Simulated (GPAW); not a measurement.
# Band structure of MoS₂

MoS₂ in the trigonal space group R3m, with a = 3.160 Å and c = 18.450 Å. The plot shows bands computed with PBE in GPAW (a plane-wave cutoff of 450 eV). Dots are the computed points. Zero is the top of the valence band.

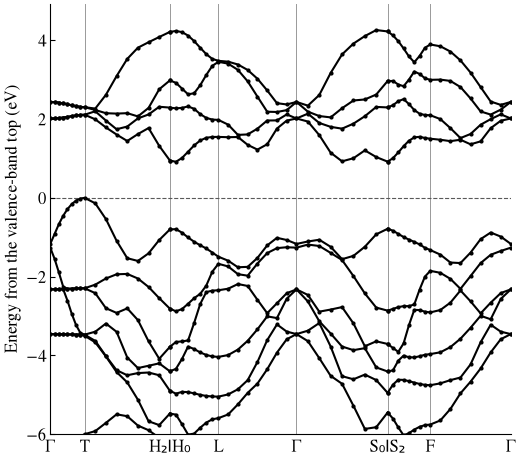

Along this path the valence-band top lies at T and the conduction-band bottom between H₀ and L (about 13 % of the way from H₀). The gap between them is 0.91 eV and indirect; the smallest vertical gap is 1.70 eV, at S₀. Another minimum, between S₀ and Γ (about 50 % of the way from S₀), lies only 12 meV higher. Gaps from PBE tend to fall short of measured ones, often by a third or more. The run leaves out spin–orbit coupling, which splits some of these bands by up to a few tenths of an eV.

```
point  highest filled (eV)  lowest empty (eV)  difference (eV)
    Γ                −1.17               2.01             3.18
    T                 0.00               2.11             2.11
   H₂                −0.80               0.95             1.75
   H₀                −0.80               0.95             1.75
    L                −1.49               1.55             3.04
   S₀                −0.78               0.92             1.70
   S₂                −0.78               0.92             1.70
    F                −1.32               1.50             2.83
```

Wall times in the study that this comes from, which may hold more runs than are used here (GPAW, PBE, MoS2, 3 atoms, cutoff 450 eV), all on 4 MPI ranks of Intel Xeon Platinum 8124M at 3.00GHz (Skylake/Cascade Lake), shared host:

| run | k-mesh | wall time |
| --- | --- | --- |
| SCF | 8×8×8 | 19 s |
| bands | – | 15 s |

Each time is that of one step. Some steps read the files of earlier runs, which need not all be listed here.
